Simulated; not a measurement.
# AlNH₃ (quartet): from Hartree-Fock to the top rungs at distance Al1–H4 along a hydrogen transfer = 1.759 Å, cc-pVDZ, part 2 of 2

Gaussian basis; cc-pVDZ, core rule «outside noble gas», up to 6 orbitals frozen. The steps go on from the part before.

## 7. CCSDT(Q) on ROHF

in.yaml reads:

```yaml
crystal:
  periodic: [false, false, false]
  atoms:
    - {symbol: Al, position_ang: [-0.968572, 0.000000, 0.000000]}
    - {symbol: H, position_ang: [-1.761495, 1.373384, 0.000000]}
    - {symbol: H, position_ang: [-1.761495, -1.373384, 0.000000]}
    - {symbol: H, position_ang: [0.790428, 0.000000, 0.000000]}
    - {symbol: N, position_ang: [2.062428, 0.000000, 0.000000]}
basis:
  gaussian: {orbitals: cc-pVDZ}
magnetization: {spin_polarized: false, initial_magnetization: 3}
correlation: {method: ccsdt_q, electrons: outside_noble_gas}
```

Launch:

```console
dft run in.yaml --threads 1 --pin off --events-out ev --progress --plain --max-ram 2393MiB
```

What it wrote:

```text
Functional definition: HF
  name "HF"
  cite "Fock, Z. Phys. 61, 126 (1930) doi:10.1007/BF01340294"
  parent pbe
  exchange = exact_x
  correlation = 0
857 factors; integrals over basis functions are off by at most 2.4e-7 eV
mean field evaluation 1: about -8106.5590 eV, gradient 1.0e1 eV
mean field evaluation 2: about -8106.5813 eV, gradient 1.0e1 eV
mean field evaluation 4: about -8107.5555 eV, gradient 2.3e0 eV
mean field evaluation 8: about -8107.6477 eV, gradient 6.3e-1 eV
mean field evaluation 16: about -8107.6666 eV, gradient 1.3e-6 eV
mean field evaluation 32: about -8105.2801 eV, gradient 7.2e-5 eV
mean field evaluation 64: about -8105.2801 eV, gradient 4.3e-4 eV
mean field evaluation 96: about -8107.6666 eV, gradient 3.7e-3 eV
mean field evaluation 128: about -8102.9279 eV, gradient 5.1e-3 eV
mean field -8107.66656382 eV, -297.9512506464 hartree, gradient 3.1e-6 eV, S^2 3.750000; 3 other end points of the search recorded, 0 dependent functions left out
determinant -8107.66656382 eV, -297.9512506464 hartree, with singles and doubles -8113.67160783 eV, -298.1719319436 hartree
determinant -8105.28007020 eV, -297.8635486236 hartree, with singles and doubles -8111.68429500 eV, -298.0988995440 hartree
6 core orbitals not correlated: weight in the atoms' cores, before any rotation towards them, 1.000 or more for the frozen orbitals, at most 0.000 for the correlated occupied ones
reference -8107.66656382 eV, -297.9512506464 hartree; 7, 4 occupied and 34, 37 virtual orbitals, 857 factors
second order -4.71188942 eV of doubles, -0.19463055 eV of singles
cycle   1  -5.69266619 eV  change   -7.8e-1 eV  update   7.2e-2
cycle   2  -6.07888449 eV  change   -3.9e-1 eV  update   3.2e-2
cycle   3  -6.12849895 eV  change   -5.0e-2 eV  update   1.6e-2
cycle   4  -6.13408157 eV  change   -5.6e-3 eV  update   8.4e-3
cycle   5  -6.13578613 eV  change   -1.7e-3 eV  update   3.6e-3
cycle   6  -6.13493608 eV  change    8.5e-4 eV  update   1.9e-3
cycle   7  -6.13455837 eV  change    3.8e-4 eV  update   8.9e-4
cycle   8  -6.13501772 eV  change   -4.6e-4 eV  update   3.8e-4
cycle   9  -6.13515521 eV  change   -1.4e-4 eV  update   1.8e-4
cycle  10  -6.13506997 eV  change    8.5e-5 eV  update   9.4e-5
cycle  11  -6.13506544 eV  change    4.5e-6 eV  update   4.9e-5
cycle  12  -6.13508821 eV  change   -2.3e-5 eV  update   2.3e-5
cycle  13  -6.13510959 eV  change   -2.1e-5 eV  update   1.3e-5
cycle  14  -6.13512136 eV  change   -1.2e-5 eV  update   6.0e-6
cycle  15  -6.13512333 eV  change   -2.0e-6 eV  update   3.1e-6
cycle  16  -6.13512208 eV  change    1.2e-6 eV  update   1.8e-6
cycle  17  -6.13512142 eV  change    6.7e-7 eV  update   9.5e-7
perturbative correction -0.00595256 eV, -0.0002187527 hartree
Total energy: -8113.80763779 eV, -298.1769309526 hartree
```

Wall time 39 s (1 thread of Arm Neoverse V1, shared host); peak memory 0.6 GiB.

From the report: correlation -6.1411 eV; T1 0.030; largest double amplitude 0.04.

## 8. CCSDT(Q) on UHF

in.yaml: that of step 7 with these lines changed.

```diff
@@ -10,3 +10,3 @@
   gaussian: {orbitals: cc-pVDZ}
-magnetization: {spin_polarized: false, initial_magnetization: 3}
+magnetization: {spin_polarized: true, initial_magnetization: 3}
 correlation: {method: ccsdt_q, electrons: outside_noble_gas}
```

Launched as before.

What it wrote:

```text
Functional definition: HF
  name "HF"
  cite "Fock, Z. Phys. 61, 126 (1930) doi:10.1007/BF01340294"
  parent pbe
  exchange = exact_x
  correlation = 0
857 factors; integrals over basis functions are off by at most 2.4e-7 eV
mean field evaluation 1: about -8107.0001 eV, gradient 8.8e0 eV
mean field evaluation 2: about -8107.0291 eV, gradient 8.9e0 eV
mean field evaluation 4: about -8108.0069 eV, gradient 1.3e0 eV
mean field evaluation 8: about -8108.0416 eV, gradient 1.1e-1 eV
mean field evaluation 16: about -8107.8022 eV, gradient 3.3e0 eV
mean field evaluation 32: about -8105.6979 eV, gradient 3.9e-2 eV
mean field -8108.04198315 eV, -297.9650470525 hartree, gradient 8.9e-6 eV, S^2 3.795619; 1 other end points of the search recorded, 0 dependent functions left out
determinant -8108.04198315 eV, -297.9650470525 hartree, with singles and doubles -8113.67862572 eV, -298.1721898463 hartree
determinant -8105.69794316 eV, -297.8789051717 hartree, with singles and doubles -8111.68649909 eV, -298.0989805430 hartree
6 core orbitals not correlated: weight in the atoms' cores, before any rotation towards them, 1.000 or more for the frozen orbitals, at most 0.000 for the correlated occupied ones
reference -8108.04198315 eV, -297.9650470525 hartree; 7, 4 occupied and 34, 37 virtual orbitals, 857 factors
second order -4.49881045 eV of doubles, -0.00000000 eV of singles
cycle   1  -5.29229185 eV  change   -7.9e-1 eV  update   7.1e-2
cycle   2  -5.69421069 eV  change   -4.0e-1 eV  update   3.2e-2
cycle   3  -5.74845047 eV  change   -5.4e-2 eV  update   1.5e-2
cycle   4  -5.75806607 eV  change   -9.6e-3 eV  update   7.6e-3
cycle   5  -5.75987496 eV  change   -1.8e-3 eV  update   3.5e-3
cycle   6  -5.76072697 eV  change   -8.5e-4 eV  update   2.1e-3
cycle   7  -5.76118287 eV  change   -4.6e-4 eV  update   9.6e-4
cycle   8  -5.76171073 eV  change   -5.3e-4 eV  update   4.3e-4
cycle   9  -5.76181374 eV  change   -1.0e-4 eV  update   2.0e-4
cycle  10  -5.76169667 eV  change    1.2e-4 eV  update   9.6e-5
cycle  11  -5.76166913 eV  change    2.8e-5 eV  update   5.1e-5
cycle  12  -5.76168877 eV  change   -2.0e-5 eV  update   2.5e-5
cycle  13  -5.76171016 eV  change   -2.1e-5 eV  update   1.5e-5
cycle  14  -5.76172536 eV  change   -1.5e-5 eV  update   8.1e-6
cycle  15  -5.76172714 eV  change   -1.8e-6 eV  update   3.8e-6
cycle  16  -5.76172587 eV  change    1.3e-6 eV  update   2.2e-6
cycle  17  -5.76172507 eV  change    8.0e-7 eV  update   1.1e-6
perturbative correction -0.00555782 eV, -0.0002042461 hartree
Total energy: -8113.80926604 eV, -298.1769907895 hartree
```

Run time: 34 s. Hardware: 1 thread of Arm Neoverse V1, shared host; peak memory 0.47 GiB.

From the report: ⟨S²⟩ of the determinant 3.796 (pure quartet: 3.75); correlation -5.7673 eV; T1 0.019; largest double amplitude 0.04.

## 9. CASSCF and MRCISD+Q, 5 electrons in 5 orbitals

in.yaml: that of step 8 with these lines changed.

```diff
@@ -10,3 +10,3 @@
   gaussian: {orbitals: cc-pVDZ}
-magnetization: {spin_polarized: true, initial_magnetization: 3}
-correlation: {method: ccsdt_q, electrons: outside_noble_gas}
+magnetization: {spin_polarized: false, initial_magnetization: 3}
+correlation: {method: fic_mrcisd_q, electrons: outside_noble_gas, active_space: {window: {electrons: 5, orbitals: 5}}}
```

Same command.

What it wrote:

```text
Functional definition: HF
  name "HF"
  cite "Fock, Z. Phys. 61, 126 (1930) doi:10.1007/BF01340294"
  parent pbe
  exchange = exact_x
  correlation = 0
446 factors; integrals over basis functions are off by at most 1.3e-3 eV
mean field evaluation 1: about -8106.5591 eV, gradient 1.0e1 eV
mean field evaluation 2: about -8106.5813 eV, gradient 1.0e1 eV
mean field evaluation 4: about -8107.5554 eV, gradient 2.3e0 eV
mean field evaluation 8: about -8107.6476 eV, gradient 6.3e-1 eV
mean field evaluation 16: about -8107.6665 eV, gradient 1.3e-6 eV
mean field evaluation 32: about -8107.2870 eV, gradient 6.2e0 eV
mean field -8107.66651259 eV, -297.9512487638 hartree, gradient 3.1e-6 eV, S^2 3.750000; 3 other end points of the search recorded, 0 dependent functions left out
reference -8107.66651259 eV, -297.9512487638 hartree; 13, 10 occupied and 34, 37 virtual orbitals, 446 factors
state -8108.43557825 eV, -297.9795114055 hartree
contracted CI cycle   1: correlation 0.00000000 eV, 0.0000000000 hartree, residual 1.91e1 eV
contracted CI cycle   2: correlation -4.79874557 eV, -0.1763506471 hartree, residual 2.82e0 eV
contracted CI cycle   3: correlation -4.92439292 eV, -0.1809681020 hartree, residual 7.03e-1 eV
contracted CI cycle   4: correlation -4.93343829 eV, -0.1813005133 hartree, residual 2.16e-1 eV
contracted CI cycle   5: correlation -4.93429235 eV, -0.1813318993 hartree, residual 7.32e-2 eV
contracted CI cycle   6: correlation -4.93438505 eV, -0.1813353060 hartree, residual 2.33e-2 eV
contracted CI cycle   7: correlation -4.93439497 eV, -0.1813356706 hartree, residual 7.85e-3 eV
contracted CI cycle   8: correlation -4.93439601 eV, -0.1813357087 hartree, residual 2.70e-3 eV
contracted CI cycle   9: correlation -4.93439613 eV, -0.1813357130 hartree, residual 8.38e-4 eV
state -8108.43557825 eV, -297.9795114055 hartree; corrected -8113.78724334 eV, -298.1761814702 hartree
Total energy: -8113.78724334 eV, -298.1761814702 hartree
```

It took 2 s on 1 thread of Arm Neoverse V1, shared host.

From the report: 11 determinants; active occupations 1.96, 1.00, 1.00, 1.00, 0.04.

## 10. CASSCF and NEVPT2, 5 electrons in 5 orbitals

in.yaml: that of step 9 with these lines changed.

```diff
@@ -11,2 +11,2 @@
 magnetization: {spin_polarized: false, initial_magnetization: 3}
-correlation: {method: fic_mrcisd_q, electrons: outside_noble_gas, active_space: {window: {electrons: 5, orbitals: 5}}}
+correlation: {method: sc_nevpt2, electrons: outside_noble_gas, active_space: {window: {electrons: 5, orbitals: 5}}}
```

Launched as before.

What it wrote:

```text
Functional definition: HF
  name "HF"
  cite "Fock, Z. Phys. 61, 126 (1930) doi:10.1007/BF01340294"
  parent pbe
  exchange = exact_x
  correlation = 0
446 factors; integrals over basis functions are off by at most 1.3e-3 eV
mean field evaluation 1: about -8106.5591 eV, gradient 1.0e1 eV
mean field evaluation 2: about -8106.5813 eV, gradient 1.0e1 eV
mean field evaluation 4: about -8107.5554 eV, gradient 2.3e0 eV
mean field evaluation 8: about -8107.6476 eV, gradient 6.3e-1 eV
mean field evaluation 16: about -8107.6665 eV, gradient 1.3e-6 eV
mean field evaluation 32: about -8107.2870 eV, gradient 6.2e0 eV
mean field -8107.66651259 eV, -297.9512487638 hartree, gradient 3.1e-6 eV, S^2 3.750000; 3 other end points of the search recorded, 0 dependent functions left out
reference -8107.66651259 eV, -297.9512487638 hartree; 13, 10 occupied and 34, 37 virtual orbitals, 446 factors
state -8108.43557825 eV, -297.9795114055 hartree
state -8108.43557825 eV, -297.9795114055 hartree; corrected -8112.63395915 eV, -298.1337990581 hartree
Total energy: -8112.63395915 eV, -298.1337990581 hartree
```

Wall time 1.3 s (1 thread of Arm Neoverse V1, shared host).

From the report: 11 determinants; active occupations 1.96, 1.00, 1.00, 1.00, 0.04.

## 11. The ladder

The yardstick is UCCSDT(Q), where the cluster series has nearly closed. Rows without a time come out of other runs: HF, MP2 and CCSD of CCSD(T), CCSDT of CCSDT(Q), CASSCF and MRCISD of the multireference runs. The times of RCCSD(T), UCCSD(T) include forces.

Differences are taken before rounding.

```
       method  energy from the lowest RHF (meV)  from UCCSDT(Q) (meV)   time
          RHF                               0.0               +6142.8       
          UHF                            -375.4               +5767.3       
         RMP2                           -4906.5               +1236.3       
         UMP2                           -4874.2               +1268.6       
         CISD                           -5611.6                +531.1   15 s
        RCCSD                           -6005.3                +137.5       
        UCCSD                           -6012.8                +130.0       
     RCCSD(T)                           -6109.6                 +33.2  4.8 s
     UCCSD(T)                           -6111.0                 +31.7  4.1 s
      BCCD(T)                           -6110.1                 +32.7  2.4 s
       RCCSDT                           -6135.2                  +7.6       
       UCCSDT                           -6137.2                  +5.6       
    RCCSDT(Q)                           -6141.1                  +1.6   39 s
    UCCSDT(Q)                           -6142.8                     0   34 s
  CASSCF pair                            -769.1               +5373.7       
  NEVPT2 pair                           -4967.4               +1175.3  1.3 s
  MRCISD pair                           -5703.5                +439.3       
MRCISD+Q pair                           -6120.7                 +22.0    2 s
```

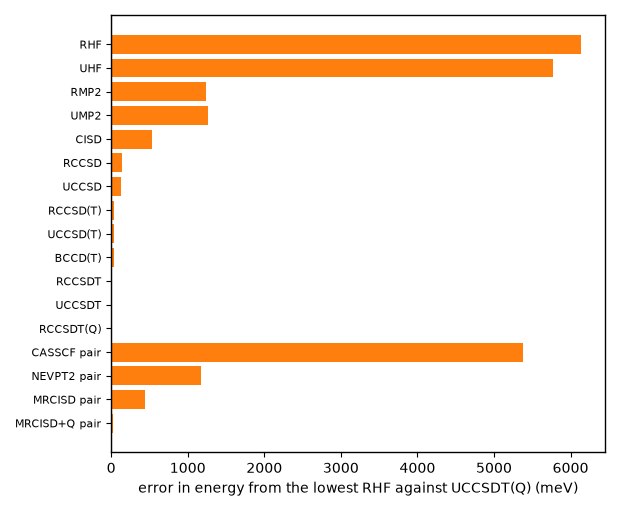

How far each level lands from UCCSDT(Q).

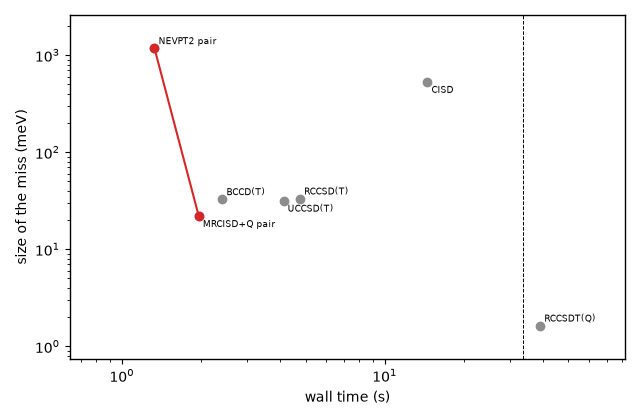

Miss against cost. Red marks the levels that no quicker level drawn beats (of those quicker than the yardstick), and the dashed line is the time of UCCSDT(Q). Times are from a shared host.

## 12. Summary of results

What follows sums up all 2 parts.

| quantity | value |
| --- | --- |
| UCCSDT(Q) below the RHF energy | -6.1428 eV |
| RMP2 from UCCSDT(Q) | +1236.3 meV |
| UMP2 from UCCSDT(Q) | +1268.6 meV |
| RCCSD from UCCSDT(Q) | +137.5 meV |
| RCCSD(T) from UCCSDT(Q) | +33.2 meV |
| UCCSD(T) from UCCSDT(Q) | +31.7 meV |
| RCCSDT(Q) from UCCSDT(Q) | +1.6 meV |
| NEVPT2 pair from UCCSDT(Q) | +1175.3 meV |
| MRCISD+Q pair from UCCSDT(Q) | +22.0 meV |
| levels within 1 kcal/mol (43 meV) | RCCSD(T), UCCSD(T), BCCD(T), RCCSDT, UCCSDT, RCCSDT(Q), MRCISD+Q pair |
| T1 diagnostic | 0.029 |

**Reading.** RCCSD(T) misses by +33.2 meV, 0.5 % of the correlation energy. Of the multireference levels listed MRCISD+Q pair comes nearest in total energy (+22.0 meV), which doesn't show that its space is the better one. These misses are within one basis, not against nature; the frozen cores of restricted and unrestricted runs differ, which can shift their rows.

For cost: MRCISD+Q pair gets within 22.0 meV in 2 s, where UCCSDT(Q) took 34 s; the quickest level in the cost chart, NEVPT2 pair, takes 1.3 s and misses by 1175.3 meV.
